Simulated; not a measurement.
# CH₃B+ (quartet): one geometry, many settings

Aim: run CH₃B+ (quartet) at one geometry under a spread of methods and options, and see what each costs and gives.

Computed with an electronic-structure code, Gaussian basis. Level: the settings change from run to run.

22 further runs of the same task are left out: 1 for a mislabelled method, 6 that didn't finish, 15 set aside as unsound or not needed.

### Step 1. The system

The geometry is a PBE0/def2-TZVP stationary point (not a proven minimum) of the parent state, kept for this charge and spin.

5 atoms, charge 1, spin multiplicity 4.

Atoms are counted from 1 here; the program's logs count them from 0.

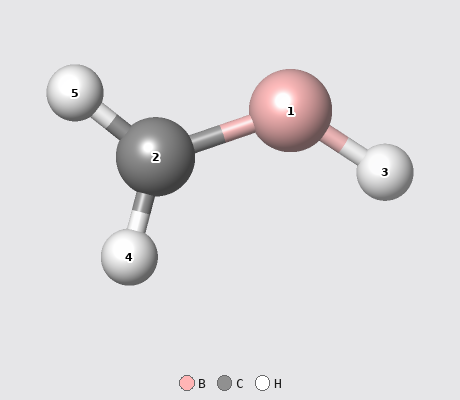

The geometry (boron pink, carbon grey, hydrogen white); atoms are numbered from 1 in the order of the file.

### Step 2. NEVPT2(7,7)/STO-3G

in.yaml

```yaml
crystal:
  periodic: [false, false, false]
  atoms:
    - {symbol: B, position_ang: [0.000000, -0.166725, 0.821814]}
    - {symbol: C, position_ang: [0.000000, 0.069000, -0.670687]}
    - {symbol: H, position_ang: [0.000000, 0.643783, 1.698084]}
    - {symbol: H, position_ang: [0.000000, 1.062299, -1.123373]}
    - {symbol: H, position_ang: [0.000000, -0.740028, -1.397397]}
basis:
  gaussian: {orbitals: STO-3G}
total_charge: 1
magnetization: {spin_polarized: false, initial_magnetization: 3}
correlation: {method: sc_nevpt2, electrons: outside_noble_gas, active_space: {window: {electrons: 7, orbitals: 7}, states: [{multiplicity: 4, weights: [0.5, 1, 1]}], root: 1}}
output: {forces: true}
```

Run with:

```console
> dft run in.yaml --threads 1 --pin off --events-out ev --progress --plain --max-ram 2393MiB
```

The log of the run:

```text
Functional definition: HF
  name "HF"
  cite "Fock, Z. Phys. 61, 126 (1930) doi:10.1007/BF01340294"
  parent pbe
  exchange = exact_x
  correlation = 0
206 factors; integrals over basis functions are off by at most 3.5e-8 eV
mean field evaluation 1: about -1712.5630 eV, gradient 8.2e0 eV
mean field evaluation 2: about -1712.5922 eV, gradient 8.1e0 eV
mean field evaluation 4: about -1713.3584 eV, gradient 1.1e0 eV
mean field evaluation 8: about -1713.3734 eV, gradient 4.1e-2 eV
mean field evaluation 16: about -1713.2925 eV, gradient 7.5e-1 eV
mean field -1713.37315777 eV, -62.9653021819 hartree, gradient 6.8e-6 eV, S^2 3.750000; 2 other end points of the search recorded, 0 dependent functions left out
reference -1713.37315777 eV, -62.9653021819 hartree; 8, 5 occupied and 5, 8 virtual orbitals, 206 factors
state -1714.15653839 eV, -62.9940908889 hartree
state -1711.95370008 eV, -62.9131380739 hartree
state -1711.17144409 eV, -62.8843906966 hartree
state -1714.15653839 eV, -62.9940908889 hartree; corrected -1715.38434404 eV, -63.0392119143 hartree
state -1711.95370008 eV, -62.9131380739 hartree; corrected -1713.00714949 eV, -62.9518516259 hartree
state -1711.17144409 eV, -62.8843906966 hartree; corrected -1712.22132372 eV, -62.9229730614 hartree
the calculation of the forces begins
Total energy: -1713.00714949 eV, -62.9518516259 hartree
Atom 0 at     0.000000    -0.166725     0.821814 Å, force     0.000000     0.316068     3.234006 eV/Å
Atom 1 at     0.000000     0.069000    -0.670687 Å, force     0.000000    -5.561999     3.964978 eV/Å
Atom 2 at     0.000000     0.643783     1.698084 Å, force     0.000000     0.228811    -0.158736 eV/Å
Atom 3 at     0.000000     1.062299    -1.123373 Å, force    -0.000000     5.276107    -3.344932 eV/Å
Atom 4 at     0.000000    -0.740028    -1.397397 Å, force    -0.000000    -0.258987    -3.695316 eV/Å
Dipole moment:     0.000000     0.177942    -0.630607 e Å
```

It took 5.5 s on 1 thread of AMD EPYC, shared host.

From the report: 220 determinants; active occupations (of the averaged states) 1.96, 1.60, 1.40, 0.99, 0.62, 0.41, 0.02.

### Step 3. MP2 on ROHF/def2-mTZVP

Edit in.yaml of step 2 so:

```diff
@@ -9,6 +9,6 @@
 basis:
-  gaussian: {orbitals: STO-3G}
+  gaussian: {orbitals: def2-mTZVP}
 total_charge: 1
 magnetization: {spin_polarized: false, initial_magnetization: 3}
-correlation: {method: sc_nevpt2, electrons: outside_noble_gas, active_space: {window: {electrons: 7, orbitals: 7}, states: [{multiplicity: 4, weights: [0.5, 1, 1]}], root: 1}}
+correlation: {method: mp2, electrons: valence}
 output: {forces: true}
```

The command is unchanged.

The log of the run:

```text
Functional definition: HF
  name "HF"
  cite "Fock, Z. Phys. 61, 126 (1930) doi:10.1007/BF01340294"
  parent pbe
  exchange = exact_x
  correlation = 0
461 factors; integrals over basis functions are off by at most 1.2e-3 eV
mean field evaluation 1: about -1732.5444 eV, gradient 2.2e1 eV
mean field evaluation 2: about -1732.5489 eV, gradient 2.2e1 eV
mean field evaluation 4: about -1734.4820 eV, gradient 3.0e0 eV
mean field evaluation 8: about -1734.5347 eV, gradient 1.1e-1 eV
mean field evaluation 16: about -1734.4263 eV, gradient 2.4e0 eV
mean field evaluation 32: about -1734.5534 eV, gradient 1.3e0 eV
mean field evaluation 64: about -1734.5534 eV, gradient 1.3e0 eV
mean field -1734.57700929 eV, -63.7445293530 hartree, gradient 1.3e-6 eV, S^2 3.750000; 3 other end points of the search recorded, 0 dependent functions left out
2 core orbitals not correlated: weight in the atoms' cores, before any rotation towards them, 1.000 or more for the frozen orbitals, at most 0.000 for the correlated occupied ones
reference -1734.57700929 eV, -63.7445293530 hartree; 6, 3 occupied and 39, 42 virtual orbitals, 461 factors
second order -4.20104404 eV of doubles, -0.07296371 eV of singles
the calculation of the forces begins
Total energy: -1738.85101704 eV, -63.9015962407 hartree
Atom 0 at     0.000000    -0.166725     0.821814 Å, force    -0.000000    -5.282202     1.131495 eV/Å
Atom 1 at     0.000000     0.069000    -0.670687 Å, force     0.000000     4.032419    -2.703152 eV/Å
Atom 2 at     0.000000     0.643783     1.698084 Å, force    -0.000000     2.735631     0.268287 eV/Å
Atom 3 at     0.000000     1.062299    -1.123373 Å, force    -0.000000    -0.028022     0.463552 eV/Å
Atom 4 at     0.000000    -0.740028    -1.397397 Å, force    -0.000000    -1.457827     0.839819 eV/Å
Dipole moment:    -0.000000     0.181891     0.173238 e Å
```

Wall time 7.5 s (1 thread of AMD EPYC, shared host).

### Step 4. HF/def2-mTZVP

Edit in.yaml of step 3 so:

```diff
@@ -9,6 +9,6 @@
 basis:
-  gaussian: {orbitals: def2-mTZVP}
+  gaussian: {orbitals: def2-mTZVP, point_charges: [{charge: -1.00, position_ang: [3.091, -0.728, -0.750]}]}
 total_charge: 1
-magnetization: {spin_polarized: false, initial_magnetization: 3}
-correlation: {method: mp2, electrons: valence}
-output: {forces: true}
+magnetization: {spin_polarized: true, initial_magnetization: 3}
+hamiltonian: {xc: hf}
+output: {forces: true, orbitals: {seedname: orbitals}}
```

Same command.

The log of the run:

```text
Functional definition: HF
  name "HF"
  cite "Fock, Z. Phys. 61, 126 (1930) doi:10.1007/BF01340294"
  parent pbe
  exchange = exact_x
  correlation = 0
461 factors; integrals over basis functions are off by at most 1.2e-3 eV
mean field evaluation 1: about -1736.5890 eV, gradient 1.8e1 eV
mean field evaluation 2: about -1736.5938 eV, gradient 1.8e1 eV
mean field evaluation 4: about -1738.8255 eV, gradient 2.2e0 eV
mean field evaluation 8: about -1738.9129 eV, gradient 2.8e-1 eV
mean field evaluation 16: about -1738.1460 eV, gradient 4.0e0 eV
mean field evaluation 32: about -1738.6996 eV, gradient 8.1e-1 eV
mean field evaluation 64: about -1738.9252 eV, gradient 3.1e-2 eV
mean field -1738.92532551 eV, -63.9043270267 hartree, gradient 4.1e-5 eV, S^2 3.768128; 1 other end points of the search recorded, 0 dependent functions left out
the calculation of the forces begins
reference -1738.92532551 eV, -63.9043270267 hartree; 8, 5 occupied and 39, 42 virtual orbitals, 461 factors
Total energy: -1738.92532551 eV, -63.9043270267 hartree
Atom 0 at     0.000000    -0.166725     0.821814 Å, force     0.507851    -4.528684     2.738197 eV/Å
Atom 1 at     0.000000     0.069000    -0.670687 Å, force     0.157189     4.168740    -4.880151 eV/Å
Atom 2 at     0.000000     0.643783     1.698084 Å, force     0.044699     1.852430    -0.362901 eV/Å
Atom 3 at     0.000000     1.062299    -1.123373 Å, force     0.226549    -0.210038     0.952655 eV/Å
Atom 4 at     0.000000    -0.740028    -1.397397 Å, force     0.244193    -1.565300     1.333026 eV/Å
Dipole moment:     0.147134     0.081100    -0.038149 e Å
```

It took 2.9 s on 1 thread of AMD EPYC, shared host.

From the report: ⟨S²⟩ of the determinant 3.768 (pure quartet: 3.75).

### Step 5. CASSCF(5,4)/STO-3G

in.yaml

```yaml
crystal:
  periodic: [false, false, false]
  atoms:
    - {symbol: B, position_ang: [0.000000, -0.166725, 0.821814]}
    - {symbol: C, position_ang: [0.000000, 0.069000, -0.670687]}
    - {symbol: H, position_ang: [0.000000, 0.643783, 1.698084]}
    - {symbol: H, position_ang: [0.000000, 1.062299, -1.123373]}
    - {symbol: H, position_ang: [0.000000, -0.740028, -1.397397]}
basis:
  gaussian: {orbitals: STO-3G}
total_charge: 1
magnetization: {spin_polarized: false, initial_magnetization: 3}
correlation: {active_space: {window: {electrons: 5, orbitals: 4}}}
```

The command is unchanged.

The log of the run:

```text
Functional definition: HF
  name "HF"
  cite "Fock, Z. Phys. 61, 126 (1930) doi:10.1007/BF01340294"
  parent pbe
  exchange = exact_x
  correlation = 0
166 factors; integrals over basis functions are off by at most 1.1e-4 eV
mean field evaluation 1: about -1712.5630 eV, gradient 8.2e0 eV
mean field evaluation 2: about -1712.5921 eV, gradient 8.1e0 eV
mean field evaluation 4: about -1713.3583 eV, gradient 1.1e0 eV
mean field evaluation 8: about -1713.3732 eV, gradient 4.1e-2 eV
mean field evaluation 16: about -1713.2923 eV, gradient 7.5e-1 eV
mean field -1713.37301001 eV, -62.9652967518 hartree, gradient 6.8e-6 eV, S^2 3.750000; 2 other end points of the search recorded, 0 dependent functions left out
reference -1713.37301001 eV, -62.9652967518 hartree; 8, 5 occupied and 5, 8 virtual orbitals, 166 factors
state -1713.37301001 eV, -62.9652967518 hartree
Total energy: -1713.37301001 eV, -62.9652967518 hartree
```

Wall time 0.62 s (1 thread of AMD EPYC, shared host).

From the report: 4 determinants; active occupations 2.00, 1.00, 1.00, 1.00. With so small a space the active step adds no correlation: the energy is the mean field's.

### Step 6. CCSD on UHF/cc-pVDZ

Edit in.yaml of step 5 so:

```diff
@@ -9,5 +9,5 @@
 basis:
-  gaussian: {orbitals: STO-3G}
+  gaussian: {orbitals: cc-pVDZ}
 total_charge: 1
-magnetization: {spin_polarized: false, initial_magnetization: 3}
-correlation: {active_space: {window: {electrons: 5, orbitals: 4}}}
+magnetization: {spin_polarized: true, initial_magnetization: 3}
+correlation: {method: ccsd, electrons: valence}
```

Same command.

The log of the run:

```text
Functional definition: HF
  name "HF"
  cite "Fock, Z. Phys. 61, 126 (1930) doi:10.1007/BF01340294"
  parent pbe
  exchange = exact_x
  correlation = 0
393 factors; integrals over basis functions are off by at most 1.1e-3 eV
mean field evaluation 1: about -1732.4424 eV, gradient 1.7e1 eV
mean field evaluation 2: about -1732.4433 eV, gradient 1.7e1 eV
mean field evaluation 4: about -1734.4788 eV, gradient 2.1e0 eV
mean field evaluation 8: about -1734.5542 eV, gradient 1.1e-1 eV
mean field evaluation 16: about -1734.1811 eV, gradient 6.6e0 eV
mean field evaluation 32: about -1734.5569 eV, gradient 2.2e-4 eV
mean field evaluation 64: about -1731.5410 eV, gradient 2.9e0 eV
mean field evaluation 96: about -1732.9521 eV, gradient 1.6e-1 eV
mean field evaluation 128: about -1732.9467 eV, gradient 1.3e-2 eV
mean field -1734.55692726 eV, -63.7437913519 hartree, gradient 2.2e-6 eV, S^2 3.769431; 5 other end points of the search recorded, 0 dependent functions left out
determinant -1734.55692726 eV, -63.7437913519 hartree, with singles and doubles -1739.72184172 eV, -63.9335984575 hartree
determinant -1732.94726880 eV, -63.6846374946 hartree, with singles and doubles -1737.69817059 eV, -63.8592299149 hartree
determinant -1731.73683047 eV, -63.6401547064 hartree, with singles and doubles -1736.87406754 eV, -63.8289446866 hartree
2 core orbitals not correlated: weight in the atoms' cores, before any rotation towards them, 1.000 or more for the frozen orbitals, at most 0.000 for the correlated occupied ones
reference -1734.55692726 eV, -63.7437913519 hartree; 6, 3 occupied and 35, 38 virtual orbitals, 393 factors
second order -4.26432389 eV of doubles, -0.00000000 eV of singles
cycle   1  -5.16508742 eV  change   -1.7e-4 eV  update   1.4e-3
cycle   2  -5.16532096 eV  change   -2.3e-4 eV  update   1.1e-3
cycle   3  -5.16512441 eV  change    2.0e-4 eV  update   5.3e-4
cycle   4  -5.16512134 eV  change    3.1e-6 eV  update   3.2e-4
cycle   5  -5.16550447 eV  change   -3.8e-4 eV  update   1.3e-4
cycle   6  -5.16557122 eV  change   -6.7e-5 eV  update   7.1e-5
cycle   7  -5.16544226 eV  change    1.3e-4 eV  update   4.3e-5
cycle   8  -5.16542559 eV  change    1.7e-5 eV  update   1.7e-5
cycle   9  -5.16543197 eV  change   -6.4e-6 eV  update   9.0e-6
cycle  10  -5.16543919 eV  change   -7.2e-6 eV  update   2.8e-6
Total energy: -1739.72236646 eV, -63.9336177411 hartree
```

Run time: 8 s. Hardware: 1 thread of AMD EPYC, shared host.

From the report: ⟨S²⟩ of the determinant 3.769 (pure quartet: 3.75); correlation -5.1654 eV; T1 0.025; largest double amplitude 0.08.

[end of part 1 of 2]
